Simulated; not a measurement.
**C2H4BF3O: a spread of methods and bases**

Aim: run C2H4BF3O under a spread of inputs, and see what each costs and gives.

Computed with an electronic-structure code, Gaussian basis. Level: the settings change from run to run.

**1. The geometry**

The geometry comes from an earlier relaxation with PBE0-D4 in a triple-zeta def2 set; it is a stationary point, not always the lowest conformer.

SMILES `BOCC(F)(F)F`, 11 atoms, charge 0, spin multiplicity 1.

Atoms are counted from 1 here; the program's logs count them from 0.

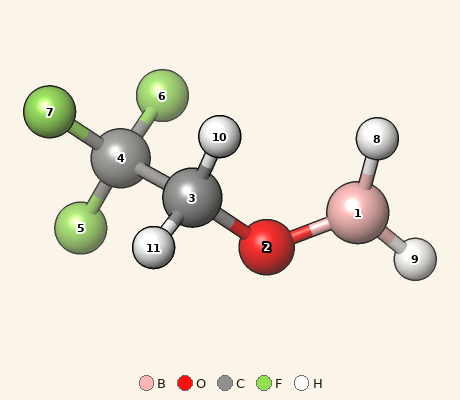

The geometry (boron pink, oxygen red, carbon grey, fluorine green, hydrogen white); atoms are numbered from 1 in the order of the file.

**2. CAM-B3LYP/aug-cc-pVTZ**

Set apart from the defaults: D3(BJ) with three-body dispersion.

in.yaml

```yaml
crystal:
  periodic: [false, false, false]
  atoms:
    - {symbol: B, position_ang: [-0.170504, -1.208951, 1.556791]}
    - {symbol: O, position_ang: [0.598583, -0.352498, 0.856874]}
    - {symbol: C, position_ang: [0.449238, -0.187191, -0.525306]}
    - {symbol: C, position_ang: [-0.123676, 1.182518, -0.825001]}
    - {symbol: F, position_ang: [0.655465, 2.164086, -0.373345]}
    - {symbol: F, position_ang: [-1.332282, 1.339411, -0.277517]}
    - {symbol: F, position_ang: [-0.249727, 1.330957, -2.149209]}
    - {symbol: H, position_ang: [-0.982267, -1.885497, 0.986391]}
    - {symbol: H, position_ang: [0.017141, -1.253771, 2.734479]}
    - {symbol: H, position_ang: [-0.223914, -0.933951, -0.957095]}
    - {symbol: H, position_ang: [1.427343, -0.251915, -1.006463]}
basis:
  gaussian: {orbitals: aug-cc-pVTZ}
hamiltonian: {xc: {name: CAM-B3LYP}, dispersion: d3bjatm}
output: {forces: true}
```

Run with:

```console
> dft run in.yaml --threads 4 --pin off --events-out ev --progress --plain --max-ram 11315MiB
```

What it wrote (excerpt; [...] marks lines left out):

```text
Functional definition: CAM-B3LYP
  name "CAM-B3LYP"
  cite "Yanai, Tew & Handy, Chem. Phys. Lett. 393, 51 (2004) doi:10.1016/j.cplett.2004.06.011"
  cite "Iikura, Tsuneda, Yanai & Hirao, J. Chem. Phys. 115, 3540 (2001) doi:10.1063/1.1383587"
  cite "Becke, Phys. Rev. A 38, 3098 (1988) doi:10.1103/PhysRevA.38.3098"
  cite "Lee, Yang & Parr, Phys. Rev. B 37, 785 (1988) doi:10.1103/PhysRevB.37.785"
  cite "Vosko, Wilk & Nusair, Can. J. Phys. 58, 1200 (1980) doi:10.1139/p80-159"
[...]
  # Exact exchange under (alpha + beta erf(omega r))/r, Becke's under what is left of 1/r.
[...]
1722 factors; their error is unknown
594 factors; integrals over basis functions are off by at most 2.7e-5 eV
[...]
mean field -13015.30623216 eV, -478.3036819406 hartree, gradient 2.0e-5 eV, S^2 0.000000; 0 other end points of the search recorded, 0 dependent functions left out
[...]
reference -13015.30638363 eV, -478.3036875070 hartree; 28, 28 occupied and 386, 386 virtual orbitals, 1722 factors
Total energy: -13015.44281709 eV, -478.3087013440 hartree
Atom 0 at    -0.170504    -1.208951     1.556791 Å, force    -0.019537    -0.053025     0.129248 eV/Å
Atom 1 at     0.598583    -0.352498     0.856874 Å, force    -0.080995    -0.079448     0.076738 eV/Å
Atom 2 at     0.449238    -0.187191    -0.525306 Å, force     0.048396    -0.023432    -0.236104 eV/Å
Atom 3 at    -0.123676     1.182518    -0.825001 Å, force     0.088957    -0.191696     0.056971 eV/Å
Atom 4 at     0.655465     2.164086    -0.373345 Å, force     0.064097     0.106006     0.034076 eV/Å
Atom 5 at    -1.332282     1.339411    -0.277517 Å, force    -0.119586     0.029112     0.047594 eV/Å
Atom 6 at    -0.249727     1.330957    -2.149209 Å, force    -0.021735     0.033851    -0.131745 eV/Å
Atom 7 at    -0.982267    -1.885497     0.986391 Å, force     0.108241     0.093903     0.068782 eV/Å
Atom 8 at     0.017141    -1.253771     2.734479 Å, force    -0.037991    -0.006573    -0.149954 eV/Å
Atom 9 at    -0.223914    -0.933951    -0.957095 Å, force     0.070922     0.081318     0.053123 eV/Å
Atom 10 at     1.427343    -0.251915    -1.006463 Å, force    -0.100770     0.009984     0.051272 eV/Å
Dipole moment:     0.098655    -0.380087    -0.161897 e Å
```

Wall time 17 s (4 threads of Arm Neoverse V2, shared host); peak memory 2.5 GiB.

Largest force 0.242 eV/Å, dipole 2.04 D.

**3. PBE0/6-31G**

This run has charge +1, multiplicity 2, density fitting with cc-pVTZ-jkfit, a grid of angular degree 23.

Edit in.yaml of step 2 so:

```diff
@@ -15,4 +15,6 @@
 basis:
-  gaussian: {orbitals: aug-cc-pVTZ}
-hamiltonian: {xc: {name: CAM-B3LYP}, dispersion: d3bjatm}
+  gaussian: {orbitals: 6-31G, fitting: {mean_field: cc-pVTZ-jkfit}, final_grid: {core_spheres: 8, valence_spheres: 7, degree: 23}}
+total_charge: 1
+magnetization: {spin_polarized: true, initial_magnetization: 1}
+hamiltonian: {xc: {name: PBE0}}
 output: {forces: true}
```

Launched as before.

What it wrote (excerpt; [...] marks lines left out):

```text
Functional definition: PBE0
  name "PBE0"
  cite "Adamo & Barone, J. Chem. Phys. 110, 6158 (1999) doi:10.1063/1.478522"
  cite "Perdew, Burke & Ernzerhof, Phys. Rev. Lett. 77, 3865 (1996) doi:10.1103/PhysRevLett.77.3865"
  parent pbe
[...]
673 factors; integrals over basis functions are off by at most 4.8e-3 eV
[...]
mean field -12985.03485557 eV, -477.1912293694 hartree, gradient 7.5e-6 eV, S^2 0.755774; 5 other end points of the search recorded, 0 dependent functions left out
[...]
reference -12985.03486782 eV, -477.1912298198 hartree; 28, 27 occupied and 43, 44 virtual orbitals, 673 factors
Total energy: -12985.03486782 eV, -477.1912298198 hartree
Atom 0 at    -0.170504    -1.208951     1.556791 Å, force     2.024235     1.762584     0.793567 eV/Å
Atom 1 at     0.598583    -0.352498     0.856874 Å, force    -2.641435    -2.180165     1.085831 eV/Å
Atom 2 at     0.449238    -0.187191    -0.525306 Å, force     1.100223     1.424413    -2.960483 eV/Å
Atom 3 at    -0.123676     1.182518    -0.825001 Å, force     0.487588    -0.098281    -0.023755 eV/Å
Atom 4 at     0.655465     2.164086    -0.373345 Å, force     1.394849     1.103576     0.898408 eV/Å
Atom 5 at    -1.332282     1.339411    -0.277517 Å, force    -1.884316    -0.290497     1.115136 eV/Å
Atom 6 at    -0.249727     1.330957    -2.149209 Å, force    -0.003735    -0.408591    -1.750452 eV/Å
Atom 7 at    -0.982267    -1.885497     0.986391 Å, force    -0.642676    -0.308335     0.068843 eV/Å
Atom 8 at     0.017141    -1.253771     2.734479 Å, force    -0.181186    -0.625146     0.756941 eV/Å
Atom 9 at    -0.223914    -0.933951    -0.957095 Å, force     0.264192    -0.306673     0.147293 eV/Å
Atom 10 at     1.427343    -0.251915    -1.006463 Å, force     0.082262    -0.072885    -0.131329 eV/Å
Dipole moment:     0.136515    -1.827076     0.967087 e Å
```

Wall time 2.3 s (4 threads of Arm Neoverse V2, shared host).

Largest force 3.593 eV/Å, ⟨S²⟩ 0.756.

**4. HSE06/6-31G***

Options: charge +1, multiplicity 2, coordinates scaled by 1.05, D3(BJ) with three-body dispersion.

in.yaml

```yaml
crystal:
  periodic: [false, false, false]
  atoms:
    - {symbol: B, position_ang: [-0.179030, -1.269399, 1.634631]}
    - {symbol: O, position_ang: [0.628512, -0.370123, 0.899717]}
    - {symbol: C, position_ang: [0.471700, -0.196550, -0.551571]}
    - {symbol: C, position_ang: [-0.129860, 1.241644, -0.866251]}
    - {symbol: F, position_ang: [0.688239, 2.272291, -0.392013]}
    - {symbol: F, position_ang: [-1.398896, 1.406382, -0.291392]}
    - {symbol: F, position_ang: [-0.262213, 1.397505, -2.256670]}
    - {symbol: H, position_ang: [-1.031380, -1.979771, 1.035711]}
    - {symbol: H, position_ang: [0.017998, -1.316460, 2.871203]}
    - {symbol: H, position_ang: [-0.235110, -0.980648, -1.004949]}
    - {symbol: H, position_ang: [1.498710, -0.264511, -1.056786]}
basis:
  gaussian: {orbitals: "6-31G*"}
total_charge: 1
magnetization: {spin_polarized: true, initial_magnetization: 1}
hamiltonian: {xc: {name: HSE06}, dispersion: d3bjatm}
```

Launched as before.

What it wrote (excerpt; [...] marks lines left out):

```text
Functional definition: HSE06
  name "HSE06"
  cite "Heyd, Scuseria & Ernzerhof, J. Chem. Phys. 118, 8207 (2003) doi:10.1063/1.1564060"
  cite "Krukau, Vydrov, Izmaylov & Scuseria, J. Chem. Phys. 125, 224106 (2006) doi:10.1063/1.2404663"
  cite "Heyd & Scuseria, J. Chem. Phys. 120, 7274 (2004) doi:10.1063/1.1668634"
  cite "Ernzerhof & Perdew, J. Chem. Phys. 109, 3313 (1998) doi:10.1063/1.476928"
  cite "Perdew, Burke & Ernzerhof, Phys. Rev. Lett. 77, 3865 (1996) doi:10.1103/PhysRevLett.77.3865"
  parent pbe
[...]
  # The whole range is PBE's own exchange, as in plane waves. The composition of these papers is wPBEh.
[...]
1069 factors; integrals over basis functions are off by at most 6.6e-4 eV
108 factors; integrals over basis functions are off by at most 3.0e-7 eV
[...]
mean field -12987.71007279 eV, -477.2895417890 hartree, gradient 2.0e-5 eV, S^2 0.757577; 5 other end points of the search recorded, 0 dependent functions left out
reference -12987.71009330 eV, -477.2895425429 hartree; 28, 27 occupied and 85, 86 virtual orbitals, 1069 factors
Total energy: -12987.82099931 eV, -477.2936182633 hartree
```

Wall time 9.5 s (4 threads of Arm Neoverse V2, shared host).

⟨S²⟩ 0.758.

**5. PBE0-DH/def2-TZVP**

This run has atoms shaken by 0.08 Å, high accuracy.

in.yaml

```yaml
crystal:
  periodic: [false, false, false]
  atoms:
    - {symbol: B, position_ang: [-0.172008, -1.145061, 1.520116]}
    - {symbol: O, position_ang: [0.479198, -0.374012, 1.073994]}
    - {symbol: C, position_ang: [0.564899, -0.287154, -0.410549]}
    - {symbol: C, position_ang: [-0.134786, 1.052424, -0.918628]}
    - {symbol: F, position_ang: [0.717233, 2.091735, -0.409936]}
    - {symbol: F, position_ang: [-1.299661, 1.284435, -0.360560]}
    - {symbol: F, position_ang: [-0.283509, 1.347482, -2.066855]}
    - {symbol: H, position_ang: [-1.008117, -1.964371, 1.113436]}
    - {symbol: H, position_ang: [0.111806, -1.166048, 2.755222]}
    - {symbol: H, position_ang: [-0.210612, -0.843956, -1.019600]}
    - {symbol: H, position_ang: [1.630362, -0.327689, -0.988876]}
basis:
  gaussian: {orbitals: def2-TZVP}
hamiltonian: {xc: {name: PBE0-DH}}
accuracy: high
output: {forces: true}
```

Same command.

What it wrote (excerpt; [...] marks lines left out):

```text
Functional definition: PBE0-DH
  name "PBE0-DH"
  cite "Brémond & Adamo, J. Chem. Phys. 135, 024106 (2011) doi:10.1063/1.3604569"
  cite "Perdew, Burke & Ernzerhof, Phys. Rev. Lett. 77, 3865 (1996) doi:10.1103/PhysRevLett.77.3865"
[...]
4389 factors; integrals over basis functions are off by at most 2.2e-8 eV
[...]
mean field -12995.95552456 eV, -477.5925565527 hartree, gradient 7.1e-8 eV, S^2 0.000000; 0 other end points of the search recorded, 0 dependent functions left out
7 core orbitals not correlated: weight in the atoms' cores, before any rotation towards them, 1.000 or more for the frozen orbitals, at most 0.000 for the correlated occupied ones
reference -12995.95552650 eV, -477.5925566239 hartree; 21, 21 occupied and 213, 213 virtual orbitals, 4389 factors
second order -45.59076740 eV of doubles, -0.00000000 eV of singles
[...]
Atom 1 at     0.479198    -0.374012     1.073994 Å, force    13.403753    15.137638   -14.110807 eV/Å
Atom 2 at     0.564899    -0.287154    -0.410549 Å, force    -1.122273     2.055342    -3.481192 eV/Å
Atom 3 at    -0.134786     1.052424    -0.918628 Å, force     3.722795     2.068049     8.983084 eV/Å
Atom 4 at     0.717233     2.091735    -0.409936 Å, force    -0.785141    -1.014040    -0.191960 eV/Å
Atom 5 at    -1.299661     1.284435    -0.360560 Å, force    -0.904864    -0.852659     1.376705 eV/Å
Atom 6 at    -0.283509     1.347482    -2.066855 Å, force     0.038928    -0.157023    -7.960952 eV/Å
Atom 7 at    -1.008117    -1.964371     1.113436 Å, force     0.645329     0.713002    -0.325299 eV/Å
Atom 8 at     0.111806    -1.166048     2.755222 Å, force    -0.976668    -0.454489    -0.572480 eV/Å
Atom 9 at    -0.210612    -0.843956    -1.019600 Å, force     1.205603    -1.450465     1.572310 eV/Å
Atom 10 at     1.630362    -0.327689    -0.988876 Å, force    -2.545304    -0.095905     2.356766 eV/Å
Dipole moment:     0.130600    -0.339396    -0.593075 e Å
```

It took 62 s on 4 threads of Arm Neoverse V2, shared host; peak memory 1.9 GiB.

Largest force 24.656 eV/Å, dipole 3.34 D.

**6. r2SCAN50/x2c-TZVPPall**

Options: atoms shaken by 0.08 Å.

in.yaml

```yaml
crystal:
  periodic: [false, false, false]
  atoms:
    - {symbol: B, position_ang: [-0.014938, -1.124763, 1.554914]}
    - {symbol: O, position_ang: [0.662397, -0.329710, 0.744173]}
    - {symbol: C, position_ang: [0.416493, -0.180318, -0.554080]}
    - {symbol: C, position_ang: [-0.150745, 1.097629, -0.740298]}
    - {symbol: F, position_ang: [0.602591, 2.115910, -0.317949]}
    - {symbol: F, position_ang: [-1.284307, 1.217802, -0.229210]}
    - {symbol: F, position_ang: [-0.213221, 1.264251, -2.175748]}
    - {symbol: H, position_ang: [-0.910717, -1.743702, 1.002199]}
    - {symbol: H, position_ang: [0.060476, -1.308871, 2.756581]}
    - {symbol: H, position_ang: [-0.064938, -0.829704, -1.052110]}
    - {symbol: H, position_ang: [1.383168, -0.200187, -0.991892]}
basis:
  gaussian: {orbitals: x2c-TZVPPall}
hamiltonian: {xc: {name: r2SCAN50}}
```

Launched as before.

What it wrote (excerpt; [...] marks lines left out):

```text
Functional definition: r2SCAN50
  name "r2SCAN50"
  cite "Bursch, Neugebauer, Ehlert & Grimme, J. Chem. Phys. 156, 134105 (2022) doi:10.1063/5.0086040"
  cite "Furness, Kaplan, Ning, Perdew & Sun, J. Phys. Chem. Lett. 11, 8208 (2020) doi:10.1021/acs.jpclett.0c02405"
  cite "Furness, Kaplan, Ning, Perdew & Sun, J. Phys. Chem. Lett. 11, 9248 (2020) doi:10.1021/acs.jpclett.0c03077"
  parent r2scan
[...]
1590 factors; their error is unknown
[...]
mean field -13018.70532788 eV, -478.4285964041 hartree, gradient 6.0e-5 eV, S^2 0.000000; 0 other end points of the search recorded, 0 dependent functions left out
reference -13018.70533437 eV, -478.4285966425 hartree; 28, 28 occupied and 245, 245 virtual orbitals, 1590 factors
Total energy: -13018.70533437 eV, -478.4285966425 hartree
Relativity: scalar
```

Run time: 6.5 s. Hardware: 4 threads of Arm Neoverse V2, shared host; peak memory 0.61 GiB.

(Part 1 of 2 ends here.)
